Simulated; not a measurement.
# TiH₂ (singlet): one geometry, many settings at scale of all distances = 1.000

What do other methods and options give for TiH₂ (singlet) at this geometry, and how long do they take?

Method: the settings change from run to run; program: unnamed code, Gaussian basis.

15 further runs of the same task are left out: 4 for a known fault of the program, 10 that didn't finish, 1 set aside as unsound or not needed.

### 1 The system

The geometry derives from a PBE0/def2-TZVP stationary point (not a proven minimum). All distances are scaled together.

3 atoms, charge 0, spin multiplicity 1.

Atoms are counted from 1 here; the program's logs count them from 0.

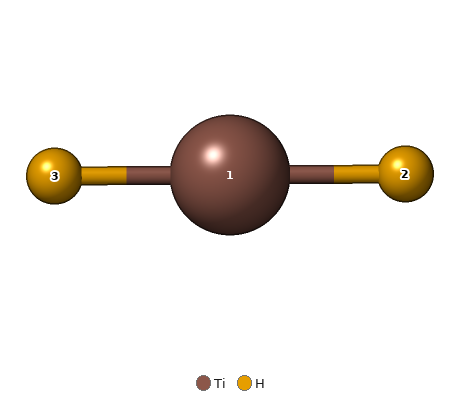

The structure; titanium brown, hydrogen amber; atoms are numbered from 1 in the order of the file.

### 2 MP2 on UHF/cc-pVDZ

Contents of in.yaml:

```yaml
crystal:
  periodic: [false, false, false]
  atoms:
    - {symbol: Ti, position_ang: [0.000000, 0.000000, 0.000000]}
    - {symbol: H, position_ang: [0.000000, 0.000000, -1.847400]}
    - {symbol: H, position_ang: [0.000000, 0.000000, 1.847400]}
basis:
  gaussian: {orbitals: cc-pVDZ}
magnetization: {spin_polarized: true, initial_magnetization: 0}
correlation: {method: mp2, electrons: outside_noble_gas}
scf: {lower_state_search: off}
output: {forces: true}
```

On the command line:

```bash
> dft run in.yaml --threads 1 --pin off --events-out ev --progress --plain --max-ram 2393MiB
```

Output:

```text
Functional definition: HF
  name "HF"
  cite "Fock, Z. Phys. 61, 126 (1930) doi:10.1007/BF01340294"
  parent pbe
  exchange = exact_x
  correlation = 0
these checks for a lower state are left out or cut short: starts, cluster_reference, orbital_swaps, neighbouring_geometries, increment
560 factors; integrals over basis functions are off by at most 6.9e-4 eV
mean field evaluation 1: about -23110.2233 eV, gradient 1.8e1 eV
mean field evaluation 2: about -23110.2234 eV, gradient 1.8e1 eV
mean field evaluation 4: about -23114.5709 eV, gradient 2.8e0 eV
mean field evaluation 8: about -23114.7091 eV, gradient 1.6e-2 eV
mean field evaluation 16: about -23114.7091 eV, gradient 8.6e-6 eV
mean field evaluation 32: about -23116.5456 eV, gradient 5.6e-2 eV
mean field -23116.55071031 eV, -849.5175696431 hartree, gradient 2.8e-8 eV, S^2 0.999122; 0 other end points of the search recorded, 0 dependent functions left out
9 core orbitals not correlated: weight in the atoms' cores, before any rotation towards them, 0.999 or more for the frozen orbitals, at most 0.000 for the correlated occupied ones
reference -23116.55071031 eV, -849.5175696431 hartree; 3, 3 occupied and 41, 41 virtual orbitals, 560 factors
second order -1.71200073 eV of doubles, -0.00000000 eV of singles
the calculation of the forces begins
Total energy: -23118.26271105 eV, -849.5804845096 hartree
Atom 0 at     0.000000     0.000000     0.000000 Å, force    -0.000000    -0.000000    -0.000000 eV/Å
Atom 1 at     0.000000     0.000000    -1.847400 Å, force    -0.000000    -0.000000    -0.135499 eV/Å
Atom 2 at     0.000000     0.000000     1.847400 Å, force     0.000000     0.000000     0.135499 eV/Å
Dipole moment:    -0.000000    -0.000000     0.000000 e Å
Checks for a lower state left out: starts, cluster_reference, orbital_swaps, neighbouring_geometries, increment
```

Run time: 3 s. Hardware: 1 thread of Arm Neoverse V1, shared host.

From the report: ⟨S²⟩ of the determinant 0.999 (pure singlet: 0.00). The determinant is far from a pure spin state, so its energy mixes those of several spin states (harmless only where they are near-degenerate, as at dissociation).

### 3 NEVPT2(2,2)/def2-SVP

Contents of in.yaml:

```yaml
crystal:
  periodic: [false, false, false]
  atoms:
    - {symbol: Ti, position_ang: [0.000000, 0.000000, 0.000000]}
    - {symbol: H, position_ang: [0.000000, 0.000000, -1.847400]}
    - {symbol: H, position_ang: [0.000000, 0.000000, 1.847400]}
basis:
  gaussian: {orbitals: def2-SVP}
correlation: {method: sc_nevpt2, electrons: outside_noble_gas, active_space: {window: {electrons: 2, orbitals: 2}, states: [{multiplicity: 1, weights: [0.5, 0.5]}], root: 1}}
output: {forces: true}
```

Launched as before.

Output:

```text
Functional definition: HF
  name "HF"
  cite "Fock, Z. Phys. 61, 126 (1930) doi:10.1007/BF01340294"
  parent pbe
  exchange = exact_x
  correlation = 0
786 factors; integrals over basis functions are off by at most 1.5e-7 eV
mean field evaluation 1: about -23105.6102 eV, gradient 2.8e1 eV
mean field evaluation 2: about -23105.6159 eV, gradient 2.8e1 eV
mean field evaluation 4: about -23111.2416 eV, gradient 3.1e0 eV
mean field evaluation 8: about -23111.3201 eV, gradient 1.6e-2 eV
mean field evaluation 16: about -23111.3201 eV, gradient 1.2e-5 eV
mean field evaluation 32: about -23111.0710 eV, gradient 2.4e-6 eV
mean field evaluation 64: about -23111.0710 eV, gradient 5.4e-6 eV
mean field -23112.07865626 eV, -849.3532246879 hartree, gradient 1.8e-6 eV, S^2 0.000000; 9 other end points of the search recorded, 0 dependent functions left out; unrestricted orbitals would lower it
reference -23112.07865626 eV, -849.3532246879 hartree; 12, 12 occupied and 29, 29 virtual orbitals, 786 factors
state -23112.39055900 eV, -849.3646869021 hartree
state -23112.39055900 eV, -849.3646869021 hartree
state -23112.39055900 eV, -849.3646869021 hartree; corrected -23113.86933294 eV, -849.4190308423 hartree
state -23112.39055900 eV, -849.3646869021 hartree; corrected -23113.86933294 eV, -849.4190308422 hartree
state -23112.43164025 eV, -849.3661966103 hartree
state -23112.14836259 eV, -849.3557863485 hartree
state -23112.43164025 eV, -849.3661966103 hartree; corrected -23114.03930195 eV, -849.4252770880 hartree
state -23112.14836259 eV, -849.3557863485 hartree; corrected -23113.80694407 eV, -849.4167380936 hartree
state -23112.43164025 eV, -849.3661966103 hartree; corrected -23114.03930195 eV, -849.4252770880 hartree
state -23112.14836259 eV, -849.3557863485 hartree; corrected -23113.80694407 eV, -849.4167380936 hartree
the calculation of the forces begins
WARN: the results are in doubt because another end's mean lies 0.101 eV lower, and its corrected mean 0.054 eV higher
Total energy: -23113.80694407 eV, -849.4167380936 hartree
Atom 0 at     0.000000     0.000000     0.000000 Å, force    -0.000000    -0.000000    -0.000000 eV/Å
Atom 1 at     0.000000     0.000000    -1.847400 Å, force     0.000000     0.000000     0.139022 eV/Å
Atom 2 at     0.000000     0.000000     1.847400 Å, force    -0.000000     0.000000    -0.139022 eV/Å
Dipole moment:     0.000000     0.000000    -0.000000 e Å
In doubt: another end's mean lies 0.101 eV lower, and its corrected mean 0.054 eV higher
```

It took 4.7 s on 1 thread of Arm Neoverse V1, shared host.

From the report: 4 determinants; active occupations (of the averaged states) 1.24, 0.76. Mind the lines of doubt at the end of the log.

### 4 BCCD on RHF/def2-SVP

Contents of in.yaml:

```yaml
crystal:
  periodic: [false, false, false]
  atoms:
    - {symbol: Ti, position_ang: [0.000000, 0.000000, 0.000000]}
    - {symbol: H, position_ang: [0.000000, 0.000000, -1.847400]}
    - {symbol: H, position_ang: [0.000000, 0.000000, 1.847400]}
basis:
  gaussian: {orbitals: def2-SVP}
magnetization: {spin_polarized: false}
correlation: {method: bccd, electrons: outside_noble_gas}
```

Launched as before.

Output:

```text
Functional definition: HF
  name "HF"
  cite "Fock, Z. Phys. 61, 126 (1930) doi:10.1007/BF01340294"
  parent pbe
  exchange = exact_x
  correlation = 0
460 factors; integrals over basis functions are off by at most 1.5e-3 eV
mean field evaluation 1: about -23105.6138 eV, gradient 2.8e1 eV
mean field evaluation 2: about -23105.6186 eV, gradient 2.8e1 eV
mean field evaluation 4: about -23111.2419 eV, gradient 3.1e0 eV
mean field evaluation 8: about -23111.3200 eV, gradient 6.5e-2 eV
mean field evaluation 16: about -23111.3200 eV, gradient 1.2e-4 eV
mean field evaluation 32: about -23111.3132 eV, gradient 5.5e-1 eV
mean field evaluation 64: about -23111.1558 eV, gradient 1.4e0 eV
mean field evaluation 96: about -23111.0709 eV, gradient 7.9e-1 eV
mean field evaluation 128: about -23112.0717 eV, gradient 9.3e-1 eV
mean field evaluation 160: about -23096.9780 eV, gradient 5.2e0 eV
mean field evaluation 192: about -23109.3543 eV, gradient 1.5e1 eV
mean field evaluation 224: about -23112.0845 eV, gradient 2.5e-1 eV
mean field -23112.07863377 eV, -849.3532238614 hartree, gradient 3.8e-6 eV, S^2 0.000000; 11 other end points of the search recorded, 0 dependent functions left out; unrestricted orbitals would lower it
mean field evaluation 256: about -23113.1267 eV, gradient 2.8e-2 eV
determinant -23112.07863377 eV, -849.3532238614 hartree, with singles and doubles -23114.57340126 eV, -849.4449048757 hartree
determinant -23111.32004440 eV, -849.3253462162 hartree, with singles and doubles -23114.12083799 eV, -849.4282734825 hartree
determinant -23111.07093775 eV, -849.3161917159 hartree, with singles and doubles -23113.76785755 eV, -849.4153016903 hartree
determinant -23112.07863377 eV, -849.3532238614 hartree, with singles and doubles -23114.63573613 eV, -849.4471956398 hartree
determinant -23111.32004440 eV, -849.3253462162 hartree, with singles and doubles -23114.49213232 eV, -849.4419182973 hartree
unrestricted determinant -23113.12722278 eV, -849.3917587968 hartree, S^2 0.9896
9 core orbitals not correlated: weight in the atoms' cores, before any rotation towards them, 1.000 or more for the frozen orbitals, at most 0.000 for the correlated occupied ones
reference -23112.07863377 eV, -849.3532238614 hartree; 3, 3 occupied and 29, 29 virtual orbitals, 460 factors
second order -1.65468450 eV of doubles, -0.00000000 eV of singles
cycle   1  -2.55688748 eV  change    2.1e-4 eV  update   2.0e-3
cycle   2  -2.55645565 eV  change    4.3e-4 eV  update   8.7e-4
cycle   3  -2.55656347 eV  change   -1.1e-4 eV  update   5.8e-4
cycle   4  -2.55691154 eV  change   -3.5e-4 eV  update   4.5e-4
cycle   5  -2.55749649 eV  change   -5.8e-4 eV  update   3.6e-4
cycle   6  -2.55795794 eV  change   -4.6e-4 eV  update   2.3e-4
cycle   7  -2.55819755 eV  change   -2.4e-4 eV  update   1.1e-4
cycle   8  -2.55822921 eV  change   -3.2e-5 eV  update   4.6e-5
cycle   9  -2.55820645 eV  change    2.3e-5 eV  update   3.3e-5
cycle  10  -2.55816656 eV  change    4.0e-5 eV  update   2.9e-5
cycle  11  -2.55808213 eV  change    8.4e-5 eV  update   2.6e-5
cycle  12  -2.55801774 eV  change    6.4e-5 eV  update   2.1e-5
cycle  13  -2.55797942 eV  change    3.8e-5 eV  update   1.8e-5
cycle  14  -2.55793299 eV  change    4.6e-5 eV  update   1.6e-5
cycle  15  -2.55790169 eV  change    3.1e-5 eV  update   1.2e-5
cycle  16  -2.55787802 eV  change    2.4e-5 eV  update   7.4e-6
cycle  17  -2.55787366 eV  change    4.4e-6 eV  update   3.6e-6
cycle  18  -2.55787159 eV  change    2.1e-6 eV  update   2.0e-6
Total energy: -23114.63650536 eV, -849.4472239085 hartree
```

Wall time 2.5 s (1 thread of Arm Neoverse V1, shared host).

From the report: correlation -2.5579 eV; largest double amplitude 0.24.

### 5 NEVPT2(2,2)/STO-3G

Edit in.yaml of step 4 so:

```diff
@@ -7,4 +7,3 @@
 basis:
-  gaussian: {orbitals: def2-SVP}
-magnetization: {spin_polarized: false}
-correlation: {method: bccd, electrons: outside_noble_gas}
+  gaussian: {orbitals: STO-3G}
+correlation: {method: sc_nevpt2, electrons: valence, active_space: {window: {electrons: 2, orbitals: 2}}}
```

Launched as before.

Output:

```text
Functional definition: HF
  name "HF"
  cite "Fock, Z. Phys. 61, 126 (1930) doi:10.1007/BF01340294"
  parent pbe
  exchange = exact_x
  correlation = 0
265 factors; integrals over basis functions are off by at most 3.2e-4 eV
mean field evaluation 1: about -22875.1669 eV, gradient 2.4e1 eV
mean field evaluation 2: about -22875.1687 eV, gradient 2.4e1 eV
mean field evaluation 4: about -22878.2541 eV, gradient 1.6e0 eV
mean field evaluation 8: about -22878.2740 eV, gradient 6.4e-5 eV
mean field -22878.27404972 eV, -840.7610638760 hartree, gradient 1.5e-6 eV, S^2 0.000000; 0 other end points of the search recorded, 0 dependent functions left out; unrestricted orbitals would lower it
reference -22878.27404972 eV, -840.7610638760 hartree; 12, 12 occupied and 8, 8 virtual orbitals, 265 factors
state -22878.77916465 eV, -840.7796265072 hartree
state -22878.77916465 eV, -840.7796265072 hartree; corrected -22881.05815730 eV, -840.8633779426 hartree
state -22878.73952909 eV, -840.7781699273 hartree
state -22878.73952909 eV, -840.7781699273 hartree; corrected -22880.95227047 eV, -840.8594866733 hartree
state -22878.77916465 eV, -840.7796265072 hartree; corrected -22881.05815730 eV, -840.8633779426 hartree
Total energy: -22881.05815730 eV, -840.8633779426 hartree
```

It took 0.36 s on 1 thread of Arm Neoverse V1, shared host.

From the report: 4 determinants; active occupations 1.97, 0.03.

### 6 HF/cc-pVDZ

Contents of in.yaml:

```yaml
crystal:
  periodic: [false, false, false]
  atoms:
    - {symbol: Ti, position_ang: [0.000000, 0.000000, 0.000000]}
    - {symbol: H, position_ang: [0.000000, 0.000000, -1.847400]}
    - {symbol: H, position_ang: [0.000000, 0.000000, 1.847400]}
basis:
  gaussian: {orbitals: cc-pVDZ}
magnetization: {spin_polarized: true, initial_magnetization: 0}
hamiltonian: {xc: hf}
scf: {lower_state_search: off}
output: {orbitals: {seedname: orbitals}}
```

Same command.

Output:

```text
Functional definition: HF
  name "HF"
  cite "Fock, Z. Phys. 61, 126 (1930) doi:10.1007/BF01340294"
  parent pbe
  exchange = exact_x
  correlation = 0
these checks for a lower state are left out or cut short: stability, starts, cluster_reference, orbital_swaps, neighbouring_geometries, increment
560 factors; integrals over basis functions are off by at most 6.9e-4 eV
mean field evaluation 1: about -23110.2233 eV, gradient 1.8e1 eV
mean field evaluation 2: about -23110.2234 eV, gradient 1.8e1 eV
mean field evaluation 4: about -23114.5709 eV, gradient 2.8e0 eV
mean field evaluation 8: about -23114.7091 eV, gradient 1.6e-2 eV
mean field evaluation 16: about -23114.7091 eV, gradient 8.6e-6 eV
mean field evaluation 32: about -23116.5456 eV, gradient 5.6e-2 eV
mean field -23116.55071031 eV, -849.5175696431 hartree, gradient 5.7e-6 eV, S^2 0.999122; 0 other end points of the search recorded, 0 dependent functions left out
reference -23116.55071031 eV, -849.5175696431 hartree; 12, 12 occupied and 41, 41 virtual orbitals, 560 factors
Total energy: -23116.55071031 eV, -849.5175696431 hartree
Checks for a lower state left out: stability, starts, cluster_reference, orbital_swaps, neighbouring_geometries, increment
```

Run time: 1.5 s. Hardware: 1 thread of Arm Neoverse V1, shared host.

From the report: ⟨S²⟩ of the determinant 0.999 (pure singlet: 0.00). The determinant is far from a pure spin state, so its energy mixes those of several spin states (harmless only where they are near-degenerate, as at dissociation).

### 7 The runs in one table

Where basis and cores are those of an earlier FCI/def2-SVP run (-23114.8426 eV), and the state is the same kind, the miss against it is given. † marks a result that the program doubts.

```tsv
level	correlated	functions	energy (eV)	from FCI (meV)	time
MP2 on UHF/cc-pVDZ	outside noble gas	53	-23118.2627		3 s
NEVPT2(2,2)/def2-SVP (excited root 1 of an average) †	outside noble gas	41	-23113.8069		4.7 s
BCCD on RHF/def2-SVP	outside noble gas	41	-23114.6365	206.1	2.5 s
NEVPT2(2,2)/STO-3G	valence	20	-22881.0582		0.36 s
HF/cc-pVDZ		53	-23116.5507		1.5 s
```

### 8 Results

| quantity | value |
| --- | --- |
| runs | 5 |
| quickest | NEVPT2(2,2)/STO-3G, 0.36 s |
| slowest | NEVPT2(2,2)/def2-SVP (excited root 1 of an average) †, 4.7 s |

What this shows: Total energies in different bases, with other cores or another treatment of relativity can't be set against each other. NEVPT2(2,2)/def2-SVP (excited root 1 of an average) † took 13 times as long as NEVPT2(2,2)/STO-3G; the jobs differ in more than the method.
